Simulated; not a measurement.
# Resistivity of LuPd₃ from phonon scattering

LuPd₃ in the cubic space group Pm3̄m, with a = 4.018 Å. Computed with PBEsol: phonons by linear response on 3 × 3 × 3 wavevectors and couplings interpolated to a 20 × 20 × 20 mesh, at the computed lattice constants.

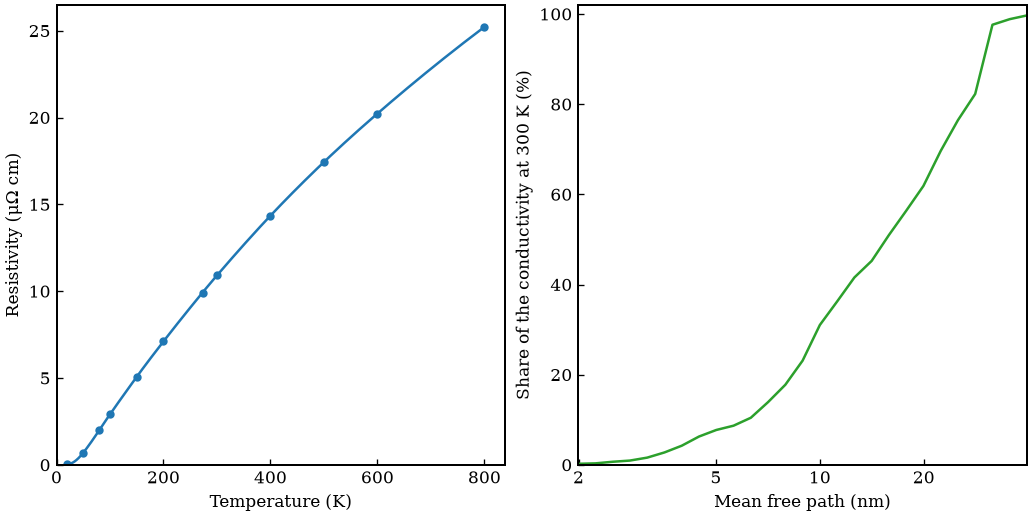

At 300 K scattering by phonons gives 10.9 μΩ cm. Between 20 and 50 K the resistivity rises as T to the power 3.9: fewer phonons are excited, and those that are scatter electrons through small angles. At 300 K electrons with mean free paths under 16 nm carry half of the current; wires thinner than that conduct clearly worse than the bulk. Between the two finest meshes of electron states the value at 300 K still changes by 9 %. Impurities, defects and surfaces, which add to the resistivity of a real sample, are left out.

Cost of the run (DFPT phonons and electron-phonon coupling, PBEsol, LuPd3, 4 atoms, k-mesh 12×12×12, cutoff 420 eV, q-mesh 3×3×3, dense mesh 20×20×20): 64 s of wall time on 1 × NVIDIA GB200 (shared by up to 2 runs) with 16 threads of Arm Neoverse V2, shared host.
